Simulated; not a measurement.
Geometry relaxation of Ta$_{8}$H (part 1 of 2)

Ta$_{8}$H (F-43m, 9 atoms in the cell), computed with DFT PBE, scalar-relativistic, plane waves, PAW, no spin polarisation.

The structure derives from an entry of the Crystallography Open Database. It belongs to a series of runs on one base structure; here: 1 H put on empty site 2 of 8 host cells, relaxed.

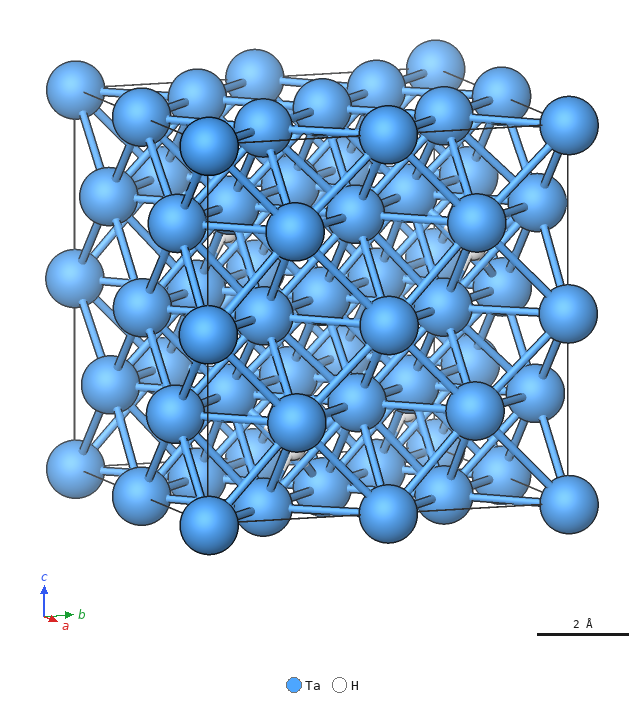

Fig. 1: The input geometry (ball-and-stick view of the cell 4 times as large as that of the calculation, set on its symmetry axes, seen slightly off an axis). Near neighbours in the crystal (not all of them lie inside the picture): Ta has 1 H at 1.93 Å and 12 Ta at 2.88 to 3.15 Å; Ta has 12 Ta at 2.96 to 3.06 Å; H has 4 Ta at 1.93 Å.

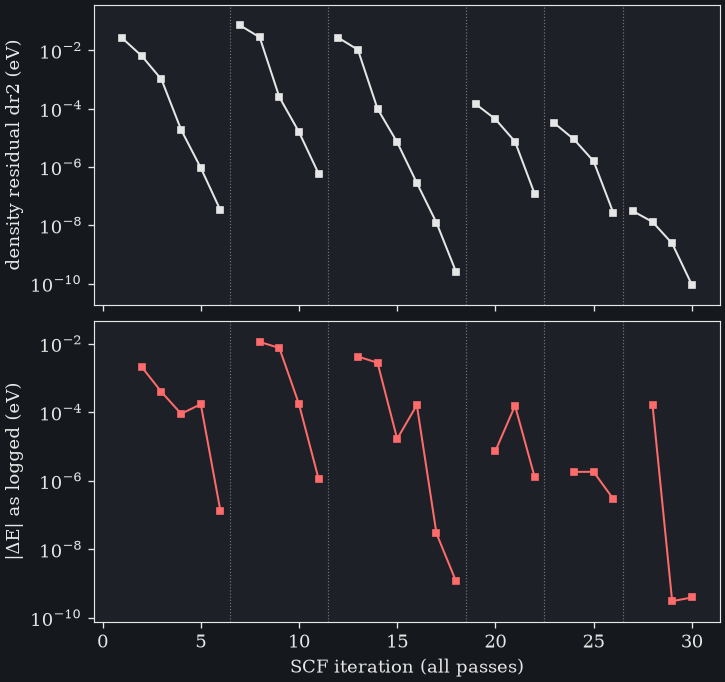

Fig. 2: Convergence of the self-consistent field: density residual dr2 and size of the energy change against the SCF iteration. The dotted lines part the SCF passes of the relaxation: geometry steps, rejected trials and re-solves on a re-selected basis. The 6 passes take 4 to 7 iterations each, 30 in all.

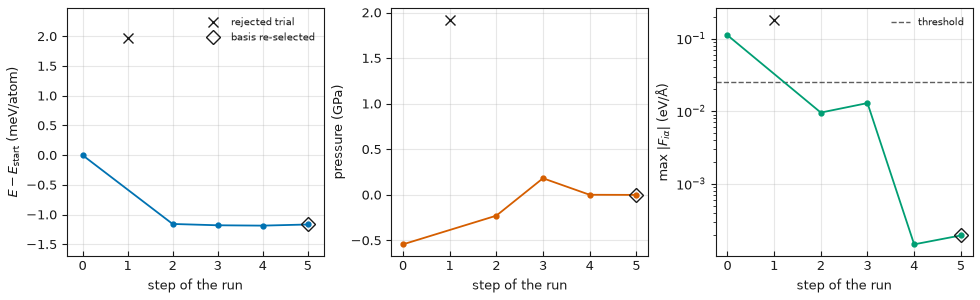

Fig. 3: Progress of the relaxation, step by step (the first geometry is step 0 here and step 1 in the log).

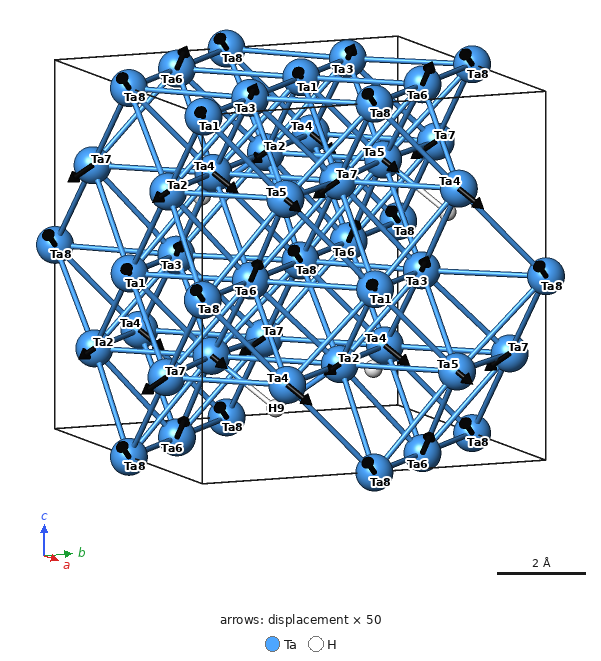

Fig. 4: The starting structure with the displacements as black arrows, magnified 50 times (ball-and-stick view of the cell 4 times as large as that of the calculation, set on its symmetry axes, seen slightly off an axis). The largest moves relative to the cell, 0.015 Å, are those of Ta4, Ta6, Ta7 and Ta8. H stays in place. The drawn cell changes as follows: a = b = c 8.518 → 8.508 Å (−0.1 %); the volume changes by −0.4 %. Among the contacts that change: Ta4–Ta6 3.059 → 3.031 Å, Ta1–Ta2 3.148 → 3.128 Å, Ta1–H9 1.928 → 1.915 Å, Ta1–Ta4 3.013 → 3.009 Å. The space group stays F-43m (No. 216). Over 4 geometry steps the energy falls by 1.2 meV per atom. Largest force component: 0.11 eV/Å at the start, 0.00019 eV/Å at the end. Pressure: −0.54 GPa at the start and 0.00 GPa at the end. The line search rejected the trial step at point 1 (counted from 0) and went back. A last SCF at the same geometry on a re-selected plane-wave basis shifts the energy by +0.0 meV per atom. (Atoms are counted from 1 in the order of the input.)

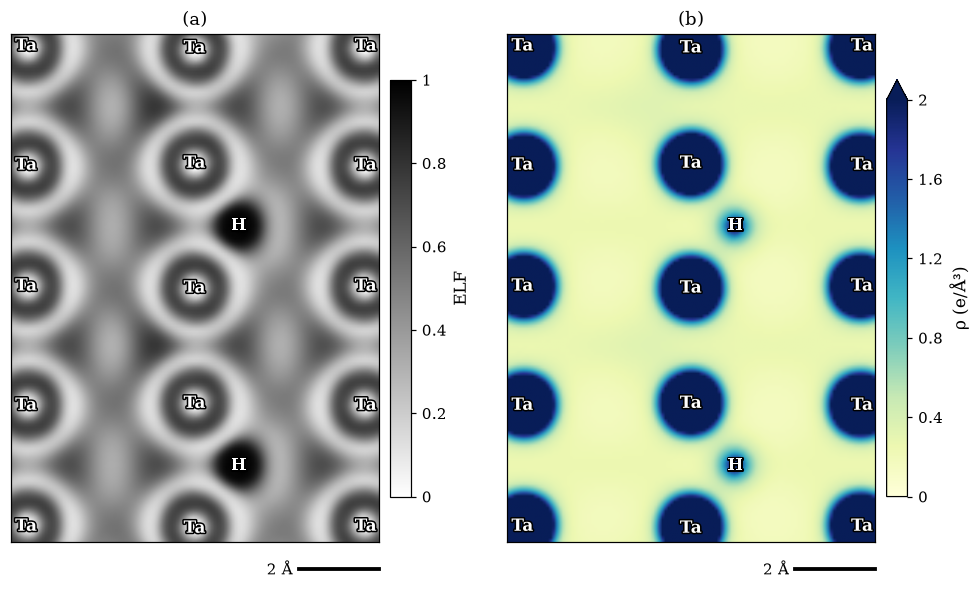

Fig. 5: (a) ELF; (b) valence charge density (pseudo) on the (110) plane of the conventional cell. The section cuts through Ta and H sites. Ta–H (1.92 Å): the density is about 0.79 e/Å³ at the midpoint, with its minimum of 0.46 e/Å³ about 1.2 Å from Ta; the ELF climbs to about 1 towards the hydrogen, as it does in any bond to H. Ta–Ta (2.89 Å): ρ at the midpoint is about 0.31 e/Å³; the ELF is about 0.30 at the midpoint (no localised pair between them). Ta–Ta (2.99 Å): ρ at the midpoint is about 0.27 e/Å³; the ELF is about 0.30 at the midpoint (no shared electron pair). Ta–Ta (3.03 Å): the density is about 0.25 e/Å³ at the midpoint; the ELF is about 0.30 at the midpoint (no localised pair between them). Ta–Ta (3.13 Å): ρ at the midpoint is about 0.25 e/Å³; the ELF is about 0.30 at the midpoint (no shared electron pair). Away from the nuclei the density in this plane falls to 0.16 e/Å³ at its lowest.  The strong features right at Ta lie inside the PAW spheres (semicore, d or f shells) and say nothing about bonding. Core electrons are frozen (PAW), so the fields are smoothed inside the atomic spheres.

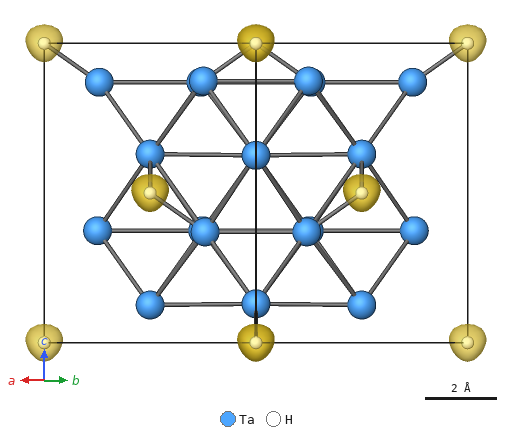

Fig. 6: Isosurface of the electron localisation function at 0.8 (yellow), seen along [110]. Core shells and regions of very low density are left out. Sticks mark near contacts. The outline is the cell set on symmetry axes. Along the contacts the grid gives the following. Ta–H (1.92 Å): the ELF climbs to about 1 towards the hydrogen. Ta–Ta (2.89 Å): the ELF is about 0.30 at the midpoint; no localised pair between them.

The input that produced these results follows, with the program's output.

Input
```yaml
crystal:
  lattice:
    - [0.0, 4.2592104095, 4.2592104095]
    - [4.2592104095, 0.0, 4.2592104095]
    - [4.2592104095, 4.2592104095, 0.0]
  atoms:
    - { symbol: Ta, position: [-0.0056407048, -0.0056407048, -0.0056407048] }
    - { symbol: Ta, position: [-0.0056407048, -0.0056407048, 0.5169221143] }
    - { symbol: Ta, position: [-0.0056407048, 0.5169221143, -0.0056407048] }
    - { symbol: Ta, position: [0.0058948196, 0.4980350601, 0.4980350601] }
    - { symbol: Ta, position: [0.5169221143, -0.0056407048, -0.0056407048] }
    - { symbol: Ta, position: [0.4980350601, 0.0058948196, 0.4980350601] }
    - { symbol: Ta, position: [0.4980350601, 0.4980350601, 0.0058948196] }
    - { symbol: Ta, position: [0.4980350601, 0.4980350601, 0.4980350601] }
    - { symbol: H, position: [0.125, 0.125, 0.125] }
basis:
  ecutwfc: 420
kpoints:
  mp_grid: { grid: [6, 6, 6] }
hamiltonian:
  xc: pbe
scf:
  occupations: { method: gaussian, width: 0.1 }
output:
  forces: true
  stress: true
  eigenvalues: true
  write_density: true
  write_potential: true
  elf: true
  volumetric_format: npy
relax:
  adjacent_minimum: "off"
  f_tol: 0.025
  max_steps: 70
  cell: { stress_tol: 0.12 }
```

Command:
```bash
dft run input.yaml --threads 2 --pin off --max-ram 5120MiB --backend cpu --events-out ev --progress --plain --runs-dir out
```

Log
```
Engine: dft, aarch64-unknown-linux-gnu
Pseudopotentials: kind: paw
Pseudopotential: Ta, paw, valence charge 13, recommended cutoff 420 eV (normal), Ta.paw
Pseudopotential: H, paw, valence charge 1, recommended cutoff 420 eV (normal), H.paw
Functional definition: PBE
  parameter kappa = 0.804
  parameter beta = 0.06672455060314922
  exchange = pbe_x(kappa = kappa, mu = beta*pi^2/3)
  correlation = pbe_c(beta = beta)
Crystal: 9 atoms, lattice volume = 154.532 Å³
Basis set: ecut = 420 eV, 2975 PW (Γ), exchange–correlation on 90×90×90 points (8 copies of the dense FFT grid, shifted against one another)
Bands: 63, of which v1, the nominal top of the filled ones, is band 53 counted from 1 (52 counted from 0)
Symmetry: 24 space group operations
Space group: F-43m (ITA 216), of the structure as read, at distance tolerance 5.4e-5 Å
k-points: 16 of 216 (time reversal used)
Non-local potential: Ta, projectors of the file, l = 0: 3, l = 1: 2, l = 2: 2, l = 3: 1
Non-local potential: H, projectors of the file, l = 0: 2, l = 1: 1
PAW form: soft (Blöchl's): semilocal exchange-correlation on the pseudo side does not see the compensation charge
PAW one-centre angular grid: Ta, 590 points (default); XC on 64 Gauss nodes
PAW one-centre angular grid: H, 110 points (default); XC on 64 Gauss nodes
Initial density: superposition of atomic densities (neutral atoms: chi_scale 0, normalization atom), corrected by the library's trained network
Initial wavefunctions: pseudopotential atomic-orbital guess
Functional: x = pbe(κ = 0.804, μ = 0.2195149727645171), c = pbe(β = 0.06672455060314922)
SCF iter   1: F=—  HF=-79472.359777 eV  |F-HF|=—  |Δ(HF+E_count)|=         —  Δρ=4.33e-3  dr2=2.64e-2  ethr=1.77e-3  ⟨swp⟩=6.2  Hψ=4234  notcnv=0
preconditioner: auto → Kerker (q_TF=auto, 2.558 Å⁻¹)  [metal: Δε(μ)=0.019 eV  Ē_g=3.829 eV  σ=0.100 eV  W_gap=0.11  n_scr=58 (ndim 8)  ℏωp=19.1 eV  f_vac=0.000  D(μ)=9.38/eV (n_scr^D=112)]
SCF iter   2: F=—  HF=-79472.357693 eV  |F-HF|=—  |Δ(HF+E_count)|=   2.08e-3  Δρ=2.50e-3  dr2=6.43e-3  ethr=2.52e-5  ⟨swp⟩=1.9  Hψ=1368  notcnv=0
SCF iter   3: F=—  HF=-79472.358084 eV  |F-HF|=—  |Δ(HF+E_count)|=   3.90e-4  Δρ=6.80e-4  dr2=1.01e-3  ethr=6.12e-6  ⟨swp⟩=2.0  Hψ=1252  notcnv=0
SCF iter   4: F=—  HF=-79472.357993 eV  |F-HF|=—  |Δ(HF+E_count)|=   9.04e-5  Δρ=1.19e-4  dr2=1.89e-5  ethr=9.58e-7  ⟨swp⟩=2.0  Hψ=1293  notcnv=0
SCF iter   5: F=—  HF=-79472.358165 eV  |F-HF|=—  |Δ(HF+E_count)|=   1.72e-4  Δρ=2.26e-5  dr2=9.38e-7  ethr=1.80e-8  ⟨swp⟩=2.0  Hψ=1299  notcnv=0
SCF iter   6: F=-79472.358165 eV  HF=-79472.358165 eV  |F-HF|=1.42e-8  |Δ(HF+E_count)|=   1.32e-7  Δρ=4.33e-6  dr2=3.29e-8  ethr=9.52e-11  ⟨swp⟩=14.8  Hψ=7013  notcnv=0
SCF 1 converged in 6 iterations: F = -79472.358165 eV  dr2 = 3.29e-8
  greatest PAW one-centre occupation: 0.999 electrons in one spin orbital (limit 2), on the Ta atom at site 2 (counted from 0), in its partial waves of l = 0
relax step   1: F+E_penalty+E_count = -79472.35816533 eV  Δ(F+E_penalty+E_count) = +0.000e0 eV  max|allowed force component| = 1.112e-1 eV/Å  Δτ_max = 0.0000 Å  P = -0.543 GPa  Ω = 154.532 Å³  (6 SCF iters, dr2 threshold 1.00e-7 eV, accepted)
Crystal: 9 atoms, lattice volume = 152.473 Å³
Initial density: handed on by an earlier stage of this run
Initial wavefunctions: those handed on with the density
iter 1 solved again at ethr=6.70e-5 eV; its pass at ethr=3.10e-3 eV (dr2=7.03e-2 eV) is discarded
SCF iter   1: F=—  HF=-79472.359204 eV  |F-HF|=—  |Δ(HF+E_count)|=         —  Δρ=4.28e-3  dr2=7.25e-2  ethr=6.70e-5  ⟨swp⟩=1.0  Hψ=4788  notcnv=0
preconditioner: auto → Kerker (q_TF=auto, 2.564 Å⁻¹)  [metal: Δε(μ)=0.041 eV  Ē_g=3.877 eV  σ=0.100 eV  W_gap=0.23  n_scr=50 (ndim 8)  ℏωp=19.3 eV  f_vac=0.000  D(μ)=7.48/eV (n_scr^D=64)]
SCF iter   2: F=—  HF=-79472.347862 eV  |F-HF|=—  |Δ(HF+E_count)|=   1.13e-2  Δρ=2.58e-3  dr2=2.83e-2  ethr=6.70e-5  ⟨swp⟩=1.0  Hψ=1008  notcnv=0
SCF iter   3: F=—  HF=-79472.340316 eV  |F-HF|=—  |Δ(HF+E_count)|=   7.55e-3  Δρ=2.81e-4  dr2=2.51e-4  ethr=2.69e-5  ⟨swp⟩=2.0  Hψ=1326  notcnv=0
SCF iter   4: F=—  HF=-79472.340489 eV  |F-HF|=—  |Δ(HF+E_count)|=   1.73e-4  Δρ=1.18e-4  dr2=1.59e-5  ethr=2.40e-7  ⟨swp⟩=2.1  Hψ=1391  notcnv=0
SCF iter   5: F=-79472.340488 eV  HF=-79472.340488 eV  |F-HF|=2.37e-7  |Δ(HF+E_count)|=   1.13e-6  Δρ=2.18e-5  dr2=5.89e-7  ethr=7.36e-10  ⟨swp⟩=11.1  Hψ=8059  notcnv=0
SCF 2 converged in 5 iterations: F = -79472.340488 eV  dr2 = 5.89e-7
  greatest PAW one-centre occupation: 0.999 electrons in one spin orbital (limit 2), on the Ta atom at site 1 (counted from 0), in its partial waves of l = 0
relax step   2: F+E_penalty+E_count = -79472.34048797 eV  Δ(F+E_penalty+E_count) = +1.768e-2 eV  max|allowed force component| = 1.820e-1 eV/Å  Δτ_max = 0.0370 Å  P = +1.921 GPa  Ω = 152.473 Å³  energy of the carried Pulay correction = +9.699e-4 eV  (5 SCF iters, dr2 threshold 7.73e-7 eV, rejected (line search))
Crystal: 9 atoms, lattice volume = 154.170 Å³
iter 1 solved again at ethr=2.64e-5 eV; its pass at ethr=3.10e-3 eV (dr2=2.77e-2 eV) is discarded
SCF iter   1: F=—  HF=-79472.375468 eV  |F-HF|=—  |Δ(HF+E_count)|=         —  Δρ=2.61e-3  dr2=2.73e-2  ethr=2.64e-5  ⟨swp⟩=1.1  Hψ=4568  notcnv=0
preconditioner: auto → Kerker (q_TF=auto, 2.559 Å⁻¹)  [metal: Δε(μ)=0.009 eV  Ē_g=3.830 eV  σ=0.100 eV  W_gap=0.05  n_scr=58 (ndim 8)  ℏωp=19.1 eV  f_vac=0.000  D(μ)=9.09/eV (n_scr^D=88)]
SCF iter   2: F=—  HF=-79472.371228 eV  |F-HF|=—  |Δ(HF+E_count)|=   4.24e-3  Δρ=1.57e-3  dr2=1.06e-2  ethr=2.60e-5  ⟨swp⟩=1.0  Hψ=1008  notcnv=0
SCF iter   3: F=—  HF=-79472.368438 eV  |F-HF|=—  |Δ(HF+E_count)|=   2.79e-3  Δρ=1.74e-4  dr2=9.96e-5  ethr=1.01e-5  ⟨swp⟩=2.0  Hψ=1328  notcnv=0
SCF iter   4: F=—  HF=-79472.368421 eV  |F-HF|=—  |Δ(HF+E_count)|=   1.67e-5  Δρ=7.28e-5  dr2=7.06e-6  ethr=9.48e-8  ⟨swp⟩=2.0  Hψ=1357  notcnv=0
SCF iter   5: F=—  HF=-79472.368584 eV  |F-HF|=—  |Δ(HF+E_count)|=   1.63e-4  Δρ=1.50e-5  dr2=2.86e-7  ethr=6.72e-9  ⟨swp⟩=2.0  Hψ=1280  notcnv=0
SCF iter   6: F=—  HF=-79472.368584 eV  |F-HF|=—  |Δ(HF+E_count)|=   2.91e-8  Δρ=2.64e-6  dr2=1.23e-8  ethr=2.72e-10  ⟨swp⟩=2.4  Hψ=1574  notcnv=0
SCF iter   7: F=-79472.368584 eV  HF=-79472.368584 eV  |F-HF|=1.16e-10  |Δ(HF+E_count)|=   1.15e-9  Δρ=3.72e-7  dr2=2.51e-10  ethr=1.00e-12  ⟨swp⟩=8.1  Hψ=5923  notcnv=0
SCF 3 converged in 7 iterations: F = -79472.368584 eV  dr2 = 2.51e-10
  greatest PAW one-centre occupation: 0.999 electrons in one spin orbital (limit 2), on the Ta atom at site 4 (counted from 0), in its partial waves of l = 0
relax step   3: F+E_penalty+E_count = -79472.36858401 eV  Δ(F+E_penalty+E_count) = -1.042e-2 eV  max|allowed force component| = 9.580e-3 eV/Å  Δτ_max = 0.0144 Å  P = -0.229 GPa  Ω = 154.170 Å³  energy of the carried Pulay correction = +1.693e-4 eV  (7 SCF iters, accepted)
Crystal: 9 atoms, lattice volume = 153.853 Å³
iter 1 solved again at ethr=1.40e-7 eV; its pass at ethr=3.10e-3 eV (dr2=1.47e-4 eV) is discarded
SCF iter   1: F=—  HF=-79472.368636 eV  |F-HF|=—  |Δ(HF+E_count)|=         —  Δρ=1.80e-4  dr2=1.44e-4  ethr=1.40e-7  ⟨swp⟩=2.0  Hψ=4506  notcnv=0
preconditioner: auto → Kerker (q_TF=auto, 2.560 Å⁻¹)  [metal: Δε(μ)=0.015 eV  Ē_g=3.838 eV  σ=0.100 eV  W_gap=0.09  n_scr=58 (ndim 8)  ℏωp=19.2 eV  f_vac=0.000  D(μ)=9.05/eV (n_scr^D=88)]
SCF iter   2: F=—  HF=-79472.368628 eV  |F-HF|=—  |Δ(HF+E_count)|=   7.39e-6  Δρ=1.01e-4  dr2=4.40e-5  ethr=1.38e-7  ⟨swp⟩=1.1  Hψ=1009  notcnv=0
SCF iter   3: F=—  HF=-79472.368785 eV  |F-HF|=—  |Δ(HF+E_count)|=   1.56e-4  Δρ=3.49e-5  dr2=7.45e-6  ethr=4.19e-8  ⟨swp⟩=2.0  Hψ=1301  notcnv=0
SCF iter   4: F=-79472.368783 eV  HF=-79472.368783 eV  |F-HF|=6.32e-8  |Δ(HF+E_count)|=   1.28e-6  Δρ=8.02e-6  dr2=1.20e-7  ethr=1.24e-10  ⟨swp⟩=9.1  Hψ=7285  notcnv=0
SCF 4 converged in 4 iterations: F = -79472.368783 eV  dr2 = 1.20e-7
  greatest PAW one-centre occupation: 0.999 electrons in one spin orbital (limit 2), on the Ta atom at site 0 (counted from 0), in its partial waves of l = 0
```

The PBE cell relaxation behind this (9 atoms in its input) took 49 s (wall time) on 2 threads of Arm Neoverse V2, with a peak memory of 0.48 GiB. The machine was shared with other jobs. The program was a development build.
